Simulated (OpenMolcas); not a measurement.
## Run report: C7H9N, energy and gradient calculation (part 1 of 2)

- system: C7H9N (3,4-Dimethylpyridine)
- method: r2SCAN50/ANO-L-VDZP, RKS (OpenMolcas 26.06)

The geometry comes from this level: GFN2-xTB.

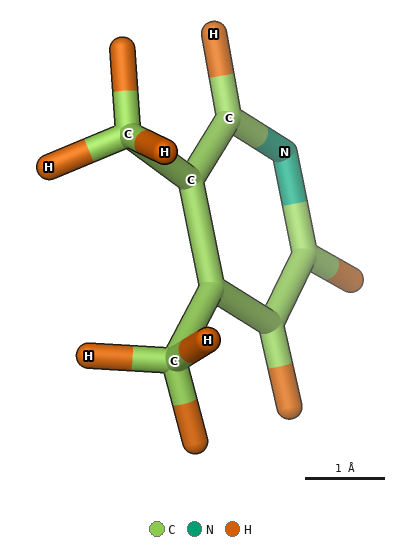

**Figure 1.** The input geometry (stick view, seen at an oblique angle). Bond lengths as drawn: C–C 1.38 to 1.50 Å, C–H 1.08 to 1.09 Å and C–N 1.32 Å.

Key numbers

| quantity | value |
| --- | --- |
| outcome | converged |
| total energy | −326.748044 hartree |
| basis functions | 157 |
| largest force | 0.345 eV/Å |
| HOMO | −8.30 eV |
| LUMO | 0.34 eV |
| dipole moment | 3.13 debye |
| hardware | 1 thread of Arm Neoverse V1, 24 GiB of memory available, shared host |
| wall time | 2 min |
| peak memory | 0.31 GiB |

The input
```
&gateway
  coord
  mol.xyz
  basis
  ANO-L-VDZP
  group
  NoSym
  ricd

&seward

&scf
  ksdft
  HYB_MGGA_XC_R2SCAN50
  thresholds
  1e-07 0.0001 0.0001 0.001
  prorbitals
  1 1

&alaska
```

File mol.xyz
```
17

C      0.796230    -1.773760     0.140800
C      0.547840    -0.323350    -0.127280
C      1.528980     0.479230    -0.695710
C      1.259850     1.817770    -0.926520
N      0.102170     2.382630    -0.631810
C     -0.831990     1.621700    -0.089720
C     -0.679280     0.269110     0.189960
C     -1.791130    -0.519660     0.805110
H      0.727860    -1.978830     1.209210
H      1.783090    -2.067980    -0.207200
H      0.049500    -2.387550    -0.361550
H      2.491350     0.063870    -0.956230
H      2.000890     2.471080    -1.368280
H     -1.764880     2.124360     0.135770
H     -2.645000     0.119990     1.012800
H     -2.110010    -1.317430     0.133920
H     -1.465470    -0.981190     1.736730
```

Launched with:
```bash
export MOLCAS_MEM=1860
pymolcas job.inp > job.log
```

Output
```
--- Start Module: gateway ---

                                              &GATEWAY

                       available to each process: 1.9 GB of memory, 1 thread

++    Symmetry information:
      ---------------------

                    Character Table for C1

                             E
                    a        1  x, y, xy, Rz, z, xz, Ry, yz, Rx, I
--

++    Basis set information:
      ----------------------

      Basis set label: C.ANO-L...3S2P1D.

      Electronic valence basis set:
      ------------------
      Associated Effective Charge   6.000000 au
      Associated Actual Charge      6.000000 au
      Nuclear Model: Point charge

      Shell  nPrim  nBasis  Cartesian Spherical Contaminant
         s      14       3        X
         p       9       2        X
         d       4       1                 X

      Basis set label: N.ANO-L...3S2P1D.

      Electronic valence basis set:
      ------------------
      Associated Effective Charge   7.000000 au
      Associated Actual Charge      7.000000 au
      Nuclear Model: Point charge

      Shell  nPrim  nBasis  Cartesian Spherical Contaminant
         s      14       3        X
         p       9       2        X
         d       4       1                 X

      Basis set label: C.ANO-L...3S2P1D.

      Electronic valence basis set:
      ------------------
      Associated Effective Charge   6.000000 au
      Associated Actual Charge      6.000000 au
      Nuclear Model: Point charge

      Shell  nPrim  nBasis  Cartesian Spherical Contaminant
         s      14       3        X
         p       9       2        X
         d       4       1                 X

      Basis set label: H.ANO-L...2S1P.

      Electronic valence basis set:
      ------------------
      Associated Effective Charge   1.000000 au
      Associated Actual Charge      1.000000 au
      Nuclear Model: Point charge

      Shell  nPrim  nBasis  Cartesian Spherical Contaminant
         s       8       2        X
         p       4       1        X
--

++    Molecular structure info:
      -------------------------

                    ************************************************
                    **** Cartesian Coordinates / bohr, angstrom ****
                    ************************************************

     Center  Label                x              y              z                     x              y              z
        1      C1               1.504657      -3.351921       0.266073              0.796230      -1.773760       0.140800
        2      C2               1.035268      -0.611043      -0.240524              0.547840      -0.323350      -0.127280
        3      C3               2.889353       0.905613      -1.314701              1.528980       0.479230      -0.695710
        4      C4               2.380771       3.435087      -1.750869              1.259850       1.817770      -0.926520
        5      N5               0.193073       4.502518      -1.193948              0.102170       2.382630      -0.631810
        6      C6              -1.572233       3.064569      -0.169546             -0.831990       1.621700      -0.089720
        7      C7              -1.283653       0.508544       0.358972             -0.679280       0.269110       0.189960
        8      C8              -3.384745      -0.982015       1.521437             -1.791130      -0.519660       0.805110
        9      H9               1.375456      -3.739447       2.285076              0.727860      -1.978830       1.209210
       10      H10              3.369552      -3.907916      -0.391551              1.783090      -2.067980      -0.207200
       11      H11              0.093541      -4.511816      -0.683230              0.049500      -2.387550      -0.361550
       12      H12              4.707969       0.120697      -1.807013              2.491350       0.063870      -0.956230
       13      H13              3.781134       4.669664      -2.585674              2.000890       2.471080      -1.368280
       14      H14             -3.335140       4.014459       0.256568             -1.764880       2.124360       0.135770
       15      H15             -4.998326       0.226748       1.913915             -2.645000       0.119990       1.012800
       16      H16             -3.987341      -2.489582       0.253072             -2.110010      -1.317430       0.133920
       17      H17             -2.769337      -1.854180       3.281944             -1.465470      -0.981190       1.736730

                    *************************************************
                    **** InterNuclear Distances / bohr, angstrom ****
                    *************************************************

     Atom centers         bohr        angstrom
   12 H12       3 C3      2.041036        1.080070
   13 H13       4 C4      2.045017        1.082177
   14 H14       6 C6      2.047365        1.083419
   15 H15       8 C8      2.053969        1.086914
   10 H10       1 C1      2.054126        1.086997
   11 H11       1 C1      2.058587        1.089357
   17 H17       8 C8      2.058831        1.089486
    9 H9        1 C1      2.059913        1.090059
   16 H16       8 C8      2.060250        1.090237
    6 C6        5 N5      2.496679        1.321185
    5 N5        4 C4      2.497117        1.321417
    4 C4        3 C3      2.616703        1.384700
    3 C3        2 C2      2.625212        1.389202
    7 C7        6 C6      2.625999        1.389619
    7 C7        2 C2      2.643911        1.399097
    8 C8        7 C7      2.826248        1.495586
    2 C2        1 C1      2.826549        1.495745
   11 H11       9 H9      3.324259        1.759122
   17 H17      16 H16     3.325858        1.759968
   16 H16      15 H15     3.340500        1.767716
   10 H10       9 H9      3.342025        1.768523
   17 H17      15 H15     3.342179        1.768605
   11 H11      10 H10     3.343952        1.769543
   14 H14       5 N5      3.845840        2.035131
   13 H13       5 N5      3.852145        2.038467
    9 H9        2 C2      4.035009        2.135235
   15 H15       7 C7      4.036836        2.136202
   11 H11       2 C2      4.037185        2.136386
   16 H16       7 C7      4.038552        2.137110
   17 H17       7 C7      4.041471        2.138654
   10 H10       2 C2      4.042408        2.139150
   12 H12       4 C4      4.050208        2.143278
   12 H12       2 C2      4.059318        2.148099
   14 H14       7 C7      4.063314        2.150213
   13 H13       3 C3      4.071698        2.154650
    6 C6        4 C4      4.273653        2.261520
   15 H15      14 H14     4.456426        2.358239
   12 H12      10 H10     4.474887        2.368008
    5 N5        3 C3      4.496914        2.379664
    6 C6        2 C2      4.507130        2.385070
    7 C7        3 C3      4.513627        2.388509
    4 C4        2 C2      4.523571        2.393771
    7 C7        5 N5      4.532561        2.398528
   16 H16      11 H11     4.649698        2.460514
   17 H17       9 H9      4.661254        2.466629
   13 H13      12 H12     4.707276        2.490983
    8 C8        6 C6      4.745468        2.511194
    3 C3        1 C1      4.747929        2.512496
    7 C7        1 C1      4.763034        2.520489
    8 C8        2 C2      4.772698        2.525603
   15 H15       6 C6      4.912448        2.599555
   10 H10       3 C3      4.924719        2.606049
    6 C6        3 C3      5.087064        2.691959
    7 C7        4 C4      5.142382        2.721231
   14 H14       8 C8      5.154329        2.727553
   12 H12       1 C1      5.159261        2.730163
    5 N5        2 C2      5.269423        2.788458
   11 H11       7 C7      5.309130        2.809471
   17 H17       2 C2      5.331809        2.821472
    9 H9        7 C7      5.369000        2.841153
   16 H16       2 C2      5.385085        2.849664
   11 H11       8 C8      5.423885        2.870196
   17 H17       1 C1      5.441114        2.879314
    9 H9        8 C8      5.553926        2.939011
   16 H16       1 C1      5.559302        2.941856
   17 H17      11 H11     5.566121        2.945465
    8 C8        1 C1      5.576616        2.951018
--

            Nuclear Potential Energy            350.85147385 au

--- Stop Module: gateway /rc=_RC_ALL_IS_WELL_ ---

--- Start Module: seward ---

                                              &SEWARD

                       available to each process: 1.9 GB of memory, 1 thread

               SEWARD will generate:
                  Multipole Moment integrals up to order  2
                  Kinetic Energy integrals
                  Nuclear Attraction integrals (point charge)
                  One-Electron Hamiltonian integrals
                  Velocity integrals
                  Orbital angular momentum around (  0.1845   0.8512  -0.2814 )
                  Velocity quadrupole around (  0.1845   0.8512  -0.2814 )
                  RI decomposed two-electron repulsion integrals stored Cholesky style
                   - acCD auxiliary basis
                   - CD Threshold:   1.00E-04

                   Integrals are discarded if absolute value <: 1.00E-14
                   Integral cutoff threshold is set to       <: 1.00E-16

            Nuclear Potential Energy            350.85147385 au

      Basis set specifications :
      Symmetry species         a
      Basis functions          157

--- Stop Module: seward /rc=_RC_ALL_IS_WELL_ ---
--- Module seward spent 8 seconds ---

--- Start Module: scf ---

                                                &SCF

                       available to each process: 1.9 GB of memory, 1 thread

++    Input section:
      --------------

      Header of the integral files:

      Cartesian coordinates in angstrom:
      -----------------------------------------------------
      No.  Label        X            Y            Z
      -----------------------------------------------------
       1   C1         0.79623000  -1.77376000   0.14080000
       2   C2         0.54784000  -0.32335000  -0.12728000
       3   C3         1.52898000   0.47923000  -0.69571000
       4   C4         1.25985000   1.81777000  -0.92652000
       5   N5         0.10217000   2.38263000  -0.63181000
       6   C6        -0.83199000   1.62170000  -0.08972000
       7   C7        -0.67928000   0.26911000   0.18996000
       8   C8        -1.79113000  -0.51966000   0.80511000
       9   H9         0.72786000  -1.97883000   1.20921000
      10   H10        1.78309000  -2.06798000  -0.20720000
      11   H11        0.04950000  -2.38755000  -0.36155000
      12   H12        2.49135000   0.06387000  -0.95623000
      13   H13        2.00089000   2.47108000  -1.36828000
      14   H14       -1.76488000   2.12436000   0.13577000
      15   H15       -2.64500000   0.11999000   1.01280000
      16   H16       -2.11001000  -1.31743000   0.13392000
      17   H17       -1.46547000  -0.98119000   1.73673000
      -----------------------------------------------------
      Nuclear repulsion energy =  350.85147385
--

++    Orbital specifications:
      -----------------------

      Symmetry species               1
                                     a
      Frozen orbitals                0
      Occupied orbitals             29
      Secondary orbitals           128
      Deleted orbitals               0
      Total number of orbitals     157
      Number of basis functions    157
--

      Molecular charge                           0.000

      Numerical integration parameters
      --------------------------------
      Radial quadrature type:                         MHL
      Size of radial grid:                            75
      Lebedev angular grid:                           29
      Angular grid pruned with the crowding factor:  3.00E+00
                                 and fading factor:  6.00E+00
      Screening threshold for integral computation:   1.00E-11
      Radial quadrature accuracy:                     1.00E-25
      Maximum batch size:                             128
      AO values are stored on disk
      The same grid will be used for all iterations.

      DFT functional specifications
      -----------------------------
      Using Libxc version: 6.2.2
      Please cite the following reference:
      S. Lehtola, C. Steigemann, M. J.T. Oliveira, and M. A.L. Marques.,  SoftwareX 7, 1–5 (2018) doi:10.1016/j.softx.2017.11.002

      * r2SCAN50: r2SCAN hybrid like PBE50 with 50% exact exchange

++    Optimization specifications:
      ----------------------------

      SCF Algorithm: LK-RI/DF
      LK screening threshold:                     4.50E-02
      Local-Exchange (LK) algorithm.
       - the density matrix is decomposed
      The actual AO density is used
      Number of density matrices in core                 5
      Maximum number of NDDO SCF iterations            400
      Maximum number of HF SCF iterations              400
      Threshold for SCF energy change             1.00E-07
      Threshold for density matrix                1.00E-04
      Threshold for Fock matrix                   1.00E-04
      Threshold for linear dependence             1.00E-09
      Threshold at which DIIS is turned on        1.50E-01
      Maximum depth in the DIIS procedure                5
      Maximum depth in the BFGS Hessian update          30
      Threshold at which QNR/C2DIIS is turned on  7.50E-02
      Threshold for Norm(delta) (QNR/C2DIIS)      1.00E-03
      All orbitals punched on: SCFORB
--

      Input vectors read from INPORB
      Orbital file label: *Guess orbitals

++ Convergence information
                                   [...]      iterations: Energy and convergence statistics
```
